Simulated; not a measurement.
GdAl: single-point calculation

The run: single-point calculation of GdAl (Cmcm, 8 atoms in the cell). Method and program: DFT PBEsol, scalar-relativistic, plane waves, PAW, spin-polarised.

The structure derives from a Materials Project entry. Figures and captions count atoms from 1; the log counts them from 0 in places.

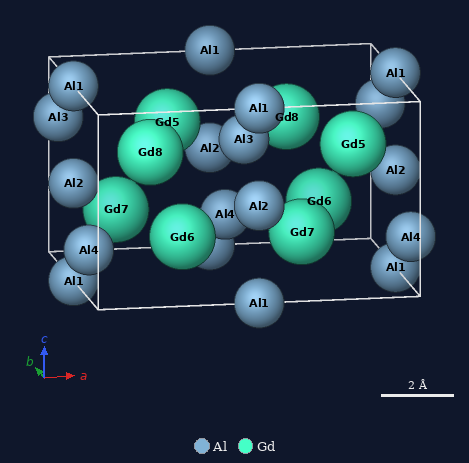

**Figure 1.** The structure as given in the input (spheres-only view of the cell 2 times as large as that of the calculation, set on its symmetry axes, seen slightly off an axis; atoms are numbered from 1 in the order of the input). An atom can appear more than once, as a periodic image.

**Input**
```yaml
crystal:
  lattice:
    - [4.59999623, -3.75183727, 0.0]
    - [4.59999623, 3.75183727, 0.0]
    - [0.0, 0.0, 5.60870544]
  atoms:
    - { symbol: Al, position: [0.5, 0.5, 0.0] }
    - { symbol: Al, position: [0.5, 0.5, 0.5] }
    - { symbol: Al, position: [0.19089089, 0.80910911, 0.75] }
    - { symbol: Al, position: [0.80910911, 0.19089089, 0.25] }
    - { symbol: Gd, position: [0.66209236, 0.96776268, 0.75], spin: 7.0 }
    - { symbol: Gd, position: [0.96776268, 0.66209236, 0.25], spin: 7.0 }
    - { symbol: Gd, position: [0.33790764, 0.03223732, 0.25], spin: 7.0 }
    - { symbol: Gd, position: [0.03223732, 0.33790764, 0.75], spin: 7.0 }
basis:
  ecutwfc: 420
kpoints:
  mp_grid: { grid: [4, 4, 4] }
hamiltonian:
  xc: pbesol
scf:
  occupations: { method: gaussian, width: 0.1 }
  lower_state_search: "off"
output:
  forces: true
  stress: true
  eigenvalues: true
  populations: true
  hubbard: { sites: [{ species: Gd, l: f }] }
magnetization:
  spin_polarized: true
```

Run on 8 threads of Arm Neoverse V2, 24 GiB of memory available, shared host.

Launch command:
```bash
dft run input.yaml --threads 8 --pin off --max-ram 14336MiB --backend cpu --events-out ev --progress --plain --runs-dir out
```

**The program's output**
```
Gd: projections on atomic orbitals take those of the free atom [Kr 4d10] 4f7 5s2 5p6 5d1 6s2, of charge +0.00 (hamiltonian.pseudopotentials.projection_atoms); the dataset's partial waves leave at most 2.5e-4 of an orbital's norm unspanned inside its sphere
Engine: dft, aarch64-unknown-linux-gnu
Pseudopotentials: kind: paw
Pseudopotential: Al, paw, valence charge 3, recommended cutoff 420 eV (normal), Al.paw
Pseudopotential: Gd, paw, valence charge 18, recommended cutoff 420 eV (normal), Gd.paw
Functional definition: PBEsol
  exchange = pbesol_x
  correlation = pbesol_c
Crystal: 8 atoms, lattice volume = 193.595 Å³
Basis set: ecut = 420 eV, 3789 PW (Γ), exchange–correlation on 80×80×80 points (8 copies of the dense FFT grid, shifted against one another)
Bands: 68, of which v1, the nominal top of the filled ones, is band 42 counted from 1 (41 counted from 0)
Symmetry: 8 space group operations
Space group: Cmcm (ITA 63), of the structure as read, at distance tolerance 5.8e-5 Å
Magnetic group: BNS 63.457 (UNI 555), of the structure as read, at distance tolerance 5.8e-5 Å
k-points: 21 of 64
Non-local potential: Al, projectors of the file, l = 0: 2, l = 1: 2, l = 2: 1
Non-local potential: Gd, projectors of the file, l = 0: 3, l = 1: 2, l = 2: 2, l = 3: 3
PAW form: soft (Blöchl's): semilocal exchange-correlation on the pseudo side does not see the compensation charge
PAW frozen core: Al, regenerated for the run's functional, and the local potential with it (the file was generated under x = pbe(κ = 0.804, μ = 0.2195149727645171), c = pbe(β = 0.06672455060314922))
PAW frozen core: Gd, regenerated for the run's functional, and the local potential with it (the file was generated under x = pbe(κ = 0.804, μ = 0.2195149727645171), c = pbe(β = 0.06672455060314922))
PAW one-centre angular grid: Al, 110 points (default); XC on 64 Gauss nodes
PAW one-centre angular grid: Gd, 590 points (default); XC on 64 Gauss nodes
Initial density: superposition of atomic densities (chi_scale 0.1, normalization cell)
Starting moments: Σ|m| = 28 μB on 4 of 8 sites
Initial wavefunctions: pseudopotential atomic-orbital guess
Functional: x = pbesol(κ = 0.804, μ = 0.12345679012345678), c = pbesol(β = 0.046)
SCF iter   1: F=—  HF=-39004.330001 eV  |F-HF|=—  |Δ(HF+E_count)|=         —  Δρ=2.45e-1 (↑1.87e-1 ↓2.45e-1)  dr2=8.14e0  dr2_m=8.26e1  M=30.810 μB ∫|m|=30.950 μB  β_m=1.00  ethr=3.10e-3  ⟨swp⟩=6.9  Hψ=11606  notcnv=0  defer=1
preconditioner: auto → Kerker (q_TF=auto, 2.374 Å⁻¹)  [metal: Δε(μ)=0.014 eV  Ē_g=9.777 eV  σ=0.100 eV  W_gap=0.08  n_scr=36 (ndim 8)  ℏωp=23.3 eV  f_vac=0.000  D(μ)=7.78/eV (n_scr^D=68)]
spin=Collinear: Kerker preconditioning applied to the charge; magnetization (m = ρ↑ − ρ↓) channel mixes plain (no charge-response kernel on spin).
SCF iter   2: F=—  HF=-38988.880470 eV  |F-HF|=—  |Δ(HF+E_count)|=    1.54e1  Δρ=1.35e-2 (↑1.35e-2 ↓1.18e-2)  dr2=6.25e-1  dr2_m=1.87e-1  M=29.118 μB ∫|m|=29.270 μB  β_m=0.30  ethr=3.10e-3  ⟨swp⟩=3.0  Hψ=6629  notcnv=0  defer=272
SCF iter   3: F=—  HF=-39002.271685 eV  |F-HF|=—  |Δ(HF+E_count)|=    1.34e1  Δρ=2.45e-2 (↑8.01e-3 ↓2.45e-2)  dr2=1.74e0  dr2_m=2.77e-1  M=29.638 μB ∫|m|=29.866 μB  β_m=1.00  ethr=7.44e-4  ⟨swp⟩=2.8  Hψ=6009  notcnv=0  defer=305
SCF iter   4: F=—  HF=-39007.051406 eV  |F-HF|=—  |Δ(HF+E_count)|=    4.78e0  Δρ=3.23e-2 (↑5.86e-3 ↓3.23e-2)  dr2=2.48e0  dr2_m=3.53e-1  M=28.561 μB ∫|m|=28.666 μB  β_m=0.30  ethr=7.44e-4  ⟨swp⟩=3.8  Hψ=6346  notcnv=0  defer=292
SCF iter   5: F=—  HF=-39010.318129 eV  |F-HF|=—  |Δ(HF+E_count)|=    3.27e0  Δρ=8.99e-3 (↑7.02e-3 ↓8.99e-3)  dr2=3.85e-2  dr2_m=1.10e-1  M=29.309 μB ∫|m|=29.490 μB  β_m=1.00  ethr=7.44e-4  ⟨swp⟩=3.4  Hψ=6278  notcnv=0  defer=259
SCF iter   6: F=—  HF=-39011.672794 eV  |F-HF|=—  |Δ(HF+E_count)|=    1.35e0  Δρ=2.23e-3 (↑8.85e-4 ↓2.23e-3)  dr2=7.45e-3  dr2_m=2.22e-3  M=29.134 μB ∫|m|=29.310 μB  β_m=0.30  ethr=4.58e-5  ⟨swp⟩=2.0  Hψ=5235  notcnv=0  defer=257
SCF iter   7: F=—  HF=-39012.516658 eV  |F-HF|=—  |Δ(HF+E_count)|=   8.44e-1  Δρ=1.16e-3 (↑1.16e-3 ↓9.09e-4)  dr2=7.74e-3  dr2_m=6.70e-4  M=29.150 μB ∫|m|=29.334 μB  β_m=0.30  ethr=8.87e-6  ⟨swp⟩=2.1  Hψ=5431  notcnv=0  defer=247
Mixer restart at iter 7: flushing history
spin-set hold released at iteration 7 (site moments contracting): the magnetisation degrees of freedom join the quasi-Newton model from the next iteration; the mixer history was flushed
SCF iter   8: F=—  HF=-39012.938864 eV  |F-HF|=—  |Δ(HF+E_count)|=   4.22e-1  Δρ=1.05e-3 (↑8.46e-4 ↓1.05e-3)  dr2=6.43e-3  dr2_m=5.53e-4  M=29.158 μB ∫|m|=29.343 μB  β_m=0.65  ethr=8.87e-6  ⟨swp⟩=2.0  Hψ=4306  notcnv=0  defer=247
SCF iter   9: F=—  HF=-39013.370501 eV  |F-HF|=—  |Δ(HF+E_count)|=   4.32e-1  Δρ=1.66e-3 (↑7.59e-4 ↓1.66e-3)  dr2=1.04e-2  dr2_m=4.99e-4  M=29.209 μB ∫|m|=29.399 μB  β_m=0.71  ethr=7.66e-6  ⟨swp⟩=2.0  Hψ=5088  notcnv=0  defer=247
SCF iter  10: F=—  HF=-39013.370701 eV  |F-HF|=—  |Δ(HF+E_count)|=   2.00e-4  Δρ=1.25e-3 (↑4.01e-4 ↓1.25e-3)  dr2=4.26e-3  dr2_m=3.75e-4  M=29.153 μB ∫|m|=29.340 μB  β_m=0.55  ethr=7.66e-6  ⟨swp⟩=2.0  Hψ=5066  notcnv=0  defer=247
SCF iter  11: F=—  HF=-39013.368504 eV  |F-HF|=—  |Δ(HF+E_count)|=   2.20e-3  Δρ=2.06e-4 (↑1.86e-4 ↓2.06e-4)  dr2=2.87e-4  dr2_m=7.89e-6  M=29.184 μB ∫|m|=29.373 μB  β_m=0.60  ethr=5.07e-6  ⟨swp⟩=2.6  Hψ=5819  notcnv=0  defer=247
SCF iter  12: F=—  HF=-39013.368471 eV  |F-HF|=—  |Δ(HF+E_count)|=   3.27e-5  Δρ=1.08e-4 (↑5.58e-5 ↓1.08e-4)  dr2=1.65e-5  dr2_m=9.07e-6  M=29.176 μB ∫|m|=29.365 μB  β_m=0.80  ethr=3.42e-7  ⟨swp⟩=2.5  Hψ=4374  notcnv=0  defer=247
SCF iter  13: F=—  HF=-39013.368508 eV  |F-HF|=—  |Δ(HF+E_count)|=   3.68e-5  Δρ=2.04e-5 (↑1.09e-5 ↓2.04e-5)  dr2=1.34e-6  dr2_m=2.31e-7  M=29.171 μB ∫|m|=29.360 μB  β_m=0.85  ethr=1.97e-8  ⟨swp⟩=2.0  Hψ=4540  notcnv=0  defer=247
SCF iter  14: F=—  HF=-39013.368509 eV  |F-HF|=—  |Δ(HF+E_count)|=   6.66e-7  Δρ=6.28e-6 (↑4.83e-6 ↓6.28e-6)  dr2=1.22e-7  dr2_m=3.91e-8  M=29.170 μB ∫|m|=29.359 μB  β_m=0.92  ethr=1.60e-9  ⟨swp⟩=2.0  Hψ=3677  notcnv=0  defer=247
SCF iter  15: F=-39013.368509 eV  HF=-39013.368509 eV  |F-HF|=1.44e-9  |Δ(HF+E_count)|=   2.10e-7  Δρ=1.72e-6 (↑1.72e-6 ↓1.66e-6)  dr2=1.31e-8  dr2_m=3.49e-9  M=29.169 μB ∫|m|=29.358 μB  ethr=1.19e-10  ⟨swp⟩=14.2  Hψ=14247  notcnv=0
SCF 1 converged in 15 iterations: F = -39013.368509 eV  dr2 = 1.31e-8
  greatest PAW one-centre occupation: 0.999 electrons in one spin orbital (limit 2), on the Gd atom at site 7 (counted from 0), in its partial waves of l = 0
```

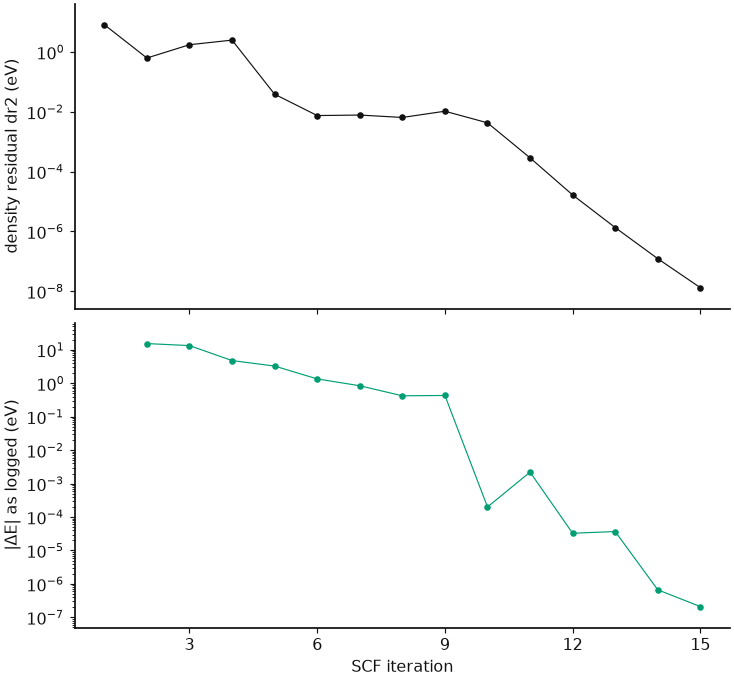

**Figure 2.** Convergence of the self-consistent field: density residual dr2 and size of the energy change against the SCF iteration. The residual comes down, with one marked jump up, by a factor of about 3, at step 3.

```
SCF converged after 15 iterations
Magnetization: 29.1687 μB (56.5844 up, 27.4156 down)
Absolute magnetization: 29.3586 μB (∫|ρ↑−ρ↓|, with the PAW one-centre terms)
Spin contamination: 0.0918 ħ² per cell (⟨S²⟩ above its minimum at these occupations)
Per-site moments (μB) at R_I (Å): [(-0.015623856215693835, 1.1180170172607398), (-0.015623856215693548, 1.1180170172607398), (-0.022782137371224493, 1.1180170172607398), (-0.02278213737122478, 1.1180170172607398), (7.0734202587045845, 1.2748442841045757), (7.07342025870458, 1.2748442841045757), (7.07342025870458, 1.2748442841045757), (7.073420258704579, 1.2748442841045757)]
Free energy (F): -39013.368509 eV
Harris-Foulkes:  -39013.368509 eV  (|F-HF|=1.44e-9)
Internal energy: -39013.328422 eV  (E = F + TS)
E sigma→0 (E₀):  -39013.348465 eV
Entropy (-TS):   -0.040087 eV (-5.011 meV/atom)
Fermi energy:    10.651004 eV
--- Per-component energies (eV) ---
  E_band       = -142.849762
  E_kinetic    = 1699.974754
  E_local      = -9736.177051  (includes V_loc(G=0)·N_el)
  E_nonlocal   = 1213.811869
  E_hartree    = 4121.042545
  E_xc         = -1081.113909
  E_vxc        = -1122.337273  (∫ρ·V_xc dr)
  E_paw        = -27208.717599  (= ΣΔE_a)
  E_vpaw       = -440.215721  (= ΣTr[D̂ρ^β])
  E_aug_tail   = -0.000009  (compensation charges beyond the density's cutoff)
  E_ewald      = -8024.870261
  E_core_change = 2.721239  (= ΣΔE_core)
  E_smearing   = -0.040087  (= −TS)
  E_closure    = 0.000000  (closes the sum)
  Σ components = -39013.368509   (vs F -39013.368509, Δ=0.00e0)
--- Forces (eV/Å), atoms counted from 1 ---
  atom   1  Al     0.00000000    -0.00000000    -0.00000000
  atom   2  Al     0.00000000     0.00000000     0.00000000
  atom   3  Al     0.00000000     0.08388709     0.00000000
  atom   4  Al     0.00000000    -0.08388709    -0.00000000
  atom   5  Gd     0.03819677     0.09000136     0.00000000
  atom   6  Gd     0.03819677    -0.09000136     0.00000000
  atom   7  Gd    -0.03819677    -0.09000136    -0.00000000
  atom   8  Gd    -0.03819677     0.09000136     0.00000000
  max |Σ_I F_I| component: 2.08e-17 eV/Å
--- Stress (GPa, compression-positive) ---
       -3.520521      -0.000000       0.000000
       -0.000000      -2.150166      -0.000000
        0.000000      -0.000000      -2.340179
  P = ⅓ Tr σ = -2.6703 GPa (-26.703 kbar)
--- Band table (eV; the first three rows and the last of 42) ---
  k-point 0 ↑: bands = ["-34.2647", "-34.2169", "-34.1981", "-34.1893", "-12.0235", "-11.9230", "-11.8595", "-11.7781", "-11.7086", "-11.6738", "-11.6283", "-11.5524", "-11.5352", "-11.5071", "-11.4546", "-11.3857", "2.8189", "5.4286", "6.0934", "6.1677", "6.1690", "6.2101", "6.2197", "6.2210", "6.2248", "6.2278", "6.2300", "6.2348", "6.2379", "6.2526", "6.2607", "6.2610", "6.2643", "6.2678", "6.2755", "6.2827", "6.2855", "6.2869", "6.2986", "6.3048", "6.3097", "6.3101", "6.3167", "6.3193", "6.3254", "6.3295", "6.3772", "8.0312", "8.1586", "9.0202", "9.0681", "9.1251", "9.1563", "9.5006", "9.5857", "9.8037", "9.9222", "11.3516", "11.5260", "11.7068", "12.1537", "12.4466", "12.6604", "12.9348", "13.9133", "14.3588", "14.5476", "14.5671"]
  k-point 1 ↑: bands = ["-34.2550", "-34.2129", "-34.2079", "-34.1934", "-11.9815", "-11.9213", "-11.8804", "-11.8192", "-11.8041", "-11.6282", "-11.6106", "-11.5258", "-11.4837", "-11.4785", "-11.4699", "-11.4287", "3.1440", "5.0517", "6.1509", "6.1640", "6.1793", "6.2036", "6.2138", "6.2179", "6.2347", "6.2355", "6.2379", "6.2387", "6.2481", "6.2500", "6.2508", "6.2634", "6.2645", "6.2704", "6.2785", "6.2823", "6.2857", "6.2897", "6.2913", "6.2945", "6.3024", "6.3043", "6.3066", "6.3073", "6.3231", "6.3315", "6.4873", "6.8908", "8.4679", "8.8551", "9.0491", "9.0863", "9.5794", "9.6546", "10.0532", "10.4282", "10.5950", "11.1298", "11.3466", "11.4639", "11.6198", "12.3983", "12.8106", "13.3422", "13.8807", "14.0815", "14.1601", "14.3914"]
  k-point 2 ↑: bands = ["-34.2315", "-34.2315", "-34.2031", "-34.2031", "-11.9327", "-11.9327", "-11.9066", "-11.9066", "-11.6690", "-11.6690", "-11.5711", "-11.5711", "-11.5472", "-11.5472", "-11.3905", "-11.3905", "4.0186", "4.0186", "6.1841", "6.1841", "6.1898", "6.1898", "6.2136", "6.2136", "6.2283", "6.2283", "6.2454", "6.2454", "6.2464", "6.2464", "6.2583", "6.2583", "6.2624", "6.2624", "6.2717", "6.2717", "6.2790", "6.2790", "6.3015", "6.3015", "6.3022", "6.3022", "6.3044", "6.3044", "6.3181", "6.3181", "6.6537", "6.6537", "8.4173", "8.4173", "9.1144", "9.1144", "10.1429", "10.1429", "10.4463", "10.4463", "10.6507", "10.6507", "11.0764", "11.0764", "12.3926", "12.3926", "13.2837", "13.2837", "14.0274", "14.0274", "14.4486", "14.4486"]
  k-point 20 ↓: bands = ["-31.1264", "-31.1264", "-31.1082", "-31.1082", "-9.7830", "-9.7830", "-9.5699", "-9.5699", "-9.4684", "-9.4684", "-9.2051", "-9.2051", "-9.1439", "-9.1439", "-9.1200", "-9.1200", "4.5949", "4.5949", "7.4386", "7.4386", "7.8808", "7.8808", "8.5087", "8.5087", "10.5603", "10.5603", "10.9801", "10.9801", "11.0976", "11.0976", "11.1808", "11.1808", "11.2662", "11.2662", "11.3205", "11.3205", "11.3463", "11.3463", "11.3691", "11.3691", "11.3835", "11.3835", "11.3971", "11.3971", "11.4073", "11.4073", "11.4841", "11.4841", "11.5022", "11.5022", "11.5314", "11.5314", "11.7177", "11.7177", "11.8867", "11.8867", "12.0295", "12.0295", "12.4043", "12.4043", "12.4773", "12.4773", "12.9824", "12.9824", "13.5841", "13.5841", "15.1374", "15.1374"]
--- Löwdin populations: 8 sites ---
  site symbol       q [e]    m [muB]
     0     Al      3.2062    -0.0205
     1     Al      3.2062    -0.0205
     2     Al      3.2520    -0.0430
     3     Al      3.2520    -0.0430
     4     Gd     17.7257     7.3209
     5     Gd     17.7257     7.3209
     6     Gd     17.7257     7.3209
     7     Gd     17.7257     7.3209
  spilling = 0.002153 (of n_electrons = 84.000000)
--- Occupation matrices: 4 shells (Löwdin-built; ε = 2.00e-2, provisional) ---
  Gd4 f_4F: site group Cs (m)
  Gd4 f_4F up     Tr n = 6.9923  λ = 0.999 0.999 0.999 0.999 0.999 0.999 0.999  [7× z3 0.14 A'(0.57)]
  Gd4 f_4F dn     Tr n = 0.1225  λ = 0.006 0.009 0.016 0.016 0.021 0.022 0.030  [7× z3 0.14 A'(0.57)]
  Gd5 f_4F: site group Cs (m)
  Gd5 f_4F up     Tr n = 6.9923  λ = 0.999 0.999 0.999 0.999 0.999 0.999 0.999  [7× z3 0.14 A'(0.57)]
  Gd5 f_4F dn     Tr n = 0.1225  λ = 0.006 0.009 0.016 0.016 0.021 0.022 0.030  [7× z3 0.14 A'(0.57)]
  Gd6 f_4F: site group Cs (m)
  Gd6 f_4F up     Tr n = 6.9923  λ = 0.999 0.999 0.999 0.999 0.999 0.999 0.999  [7× z3 0.14 A'(0.57)]
  Gd6 f_4F dn     Tr n = 0.1225  λ = 0.006 0.009 0.016 0.016 0.021 0.022 0.030  [7× z3 0.14 A'(0.57)]
  Gd7 f_4F: site group Cs (m)
  Gd7 f_4F up     Tr n = 6.9923  λ = 0.999 0.999 0.999 0.999 0.999 0.999 0.999  [7× z3 0.14 A'(0.57)]
  Gd7 f_4F dn     Tr n = 0.1225  λ = 0.006 0.009 0.016 0.016 0.021 0.022 0.030  [7× z3 0.14 A'(0.57)]
  Tr n, λ and their labels are of the run-group-symmetrised matrices; stabiliser: 8 of 16 elements of G0×{1,Θ} (closed), max defect 3.7e-15 at τ = 4.2e-3
```

**File populations.tsv**
```
# site	symbol	l	j	q_up	q_dn
# orbitals = lowdin
# n_electrons = 84.000000
# spilling = 0.002153
# projection_atom_Gd: [Kr 4d10] 4f7 5s2 5p6 5d1 6s2
0	Al	0_3S	-	0.439156	0.457276
0	Al	1_3P	-	1.153692	1.156033
1	Al	0_3S	-	0.439156	0.457276
1	Al	1_3P	-	1.153692	1.156033
2	Al	0_3S	-	0.460390	0.485394
2	Al	1_3P	-	1.144103	1.162116
3	Al	0_3S	-	0.460390	0.485394
3	Al	1_3P	-	1.144103	1.162116
4	Gd	0_5S	-	0.973938	0.976910
4	Gd	0_6S	-	0.259945	0.220974
4	Gd	1_5P	-	2.982427	2.968678
4	Gd	2_5D	-	1.314683	0.913371
4	Gd	3_4F	-	6.992318	0.122467
5	Gd	0_5S	-	0.973938	0.976910
5	Gd	0_6S	-	0.259945	0.220974
5	Gd	1_5P	-	2.982427	2.968678
5	Gd	2_5D	-	1.314683	0.913371
5	Gd	3_4F	-	6.992318	0.122467
6	Gd	0_5S	-	0.973938	0.976910
6	Gd	0_6S	-	0.259945	0.220974
6	Gd	1_5P	-	2.982427	2.968678
6	Gd	2_5D	-	1.314683	0.913371
6	Gd	3_4F	-	6.992318	0.122467
7	Gd	0_5S	-	0.973938	0.976910
7	Gd	0_6S	-	0.259945	0.220974
7	Gd	1_5P	-	2.982427	2.968678
7	Gd	2_5D	-	1.314683	0.913371
7	Gd	3_4F	-	6.992318	0.122467
```

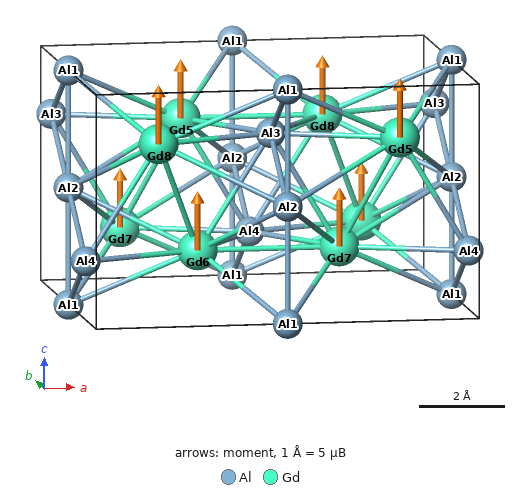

**Figure 3.** Magnetic moments of the sites as orange arrows (ball-and-stick view of the cell 2 times as large as that of the calculation, set on its symmetry axes, seen slightly off an axis; atoms are numbered from 1 in the order of the input); small moments hardly show. The run is collinear, so the axis drawn is arbitrary. Site moments: all 4 Gd atoms (7.07 μB). They are counted near the atoms and needn't add up to the moment of the cell.

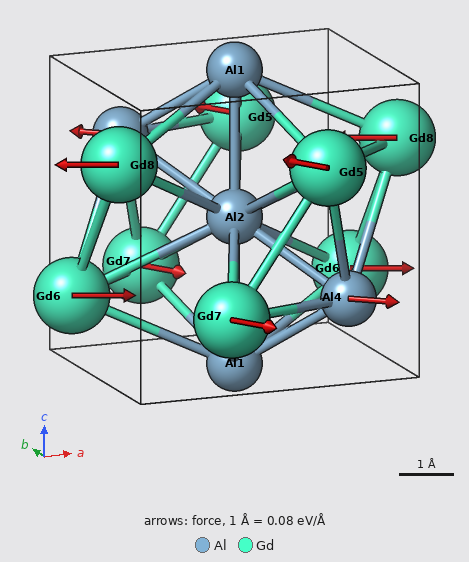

**Figure 4.** Forces on the atoms as red arrows (ball-and-stick view of the cell of the calculation, seen slightly off an axis; atoms are numbered from 1 in the order of the input). The largest act on all 4 Gd atoms (0.10 eV/Å); Al3, Al4 (0.08 eV/Å). The geometry is not a stationary point of this energy.

**Summary**

| quantity | value |
| --- | --- |
| outcome | converged |
| space group (tolerance 0.01 Å) | Cmcm (63) |
| electrons treated | 84 |
| free energy | −39013.3685 eV |
| Fermi energy | 10.651 eV |
| gap on the k-point mesh | none (metallic) |
| net moment of the cell | 29.17 μB |
| integrated absolute moment | 29.36 μB |
| pressure | −2.67 GPa |
| largest force (length of the vector) | 0.098 eV/Å |
| wall time | 10 s (CPU time 73 s) |
| peak memory | 1 GiB |

The electronic state found may not be the lowest one.
